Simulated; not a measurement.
# SrHfO₃: Seebeck coefficient of holes and electrons

SrHfO₃, orthorhombic, space group Imma (No. 74), with a = 5.768 Å, b = 8.099 Å and c = 5.786 Å. Bands from the unnamed code (PBEsol, 8 × 8 × 8 k-points) were interpolated to a fine mesh. The curves assume rigid bands and one relaxation time τ for all carriers.

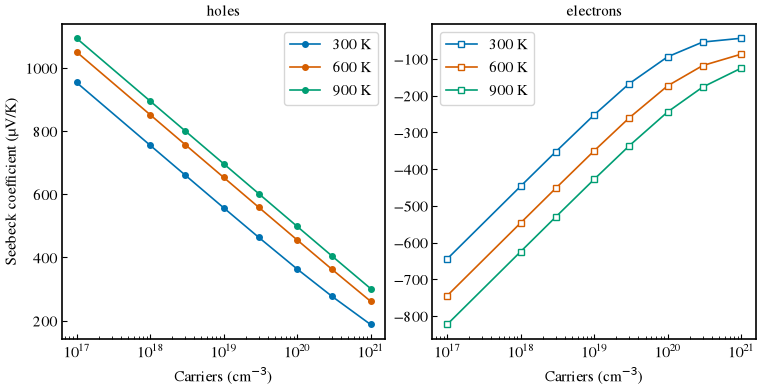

**Which carriers give the larger |S| at 300 K and 10²⁰ cm⁻³?** Holes: 364 µV/K against 94 µV/K.

**What is S of electrons at 10¹⁹ cm⁻³ and 300 K?** About −253 µV/K.

**What does heating to 900 K do to it?** |S| rises to 428 µV/K.

**Why does |S| fall with doping?** More carriers bring the Fermi level closer to the band of the electrons or into it, so that each carries less energy relative to the Fermi level.

A crystal with so wide a gap can hardly be doped like this; the curves show what its bands alone would give. The bands have no spin–orbit coupling, which in a crystal with Hf shifts and splits the band edges somewhat. Whether SrHfO₃ takes this structure at room conditions isn't tested here.

Unless a measurement is named, the values are calculated.

Measured cost of this study's runs, whether or not they are used above (unnamed code, PBEsol, SrHfO3, 10 atoms, cutoff 600 eV), all on 4 threads of Arm Neoverse V2, shared host:

| run | k-mesh | dense mesh | runs | wall time |
| --- | --- | --- | --- | --- |
| SCF | 4×4×4 | – | 1 | 5.2 s |
| cell relaxation | 6×6×6 | – | 2 | 35 to 75 s each |
| SCF, dense-mesh levels and bands, from a saved state | 6×6×6 | 8×8×8 | 1 | 35 s |
| SCF and states at listed k-points, from a saved state | 6×6×6 | – | 1 | 43 s |

Each time is that of one step. Some steps read the files of earlier runs, which need not all be listed here.
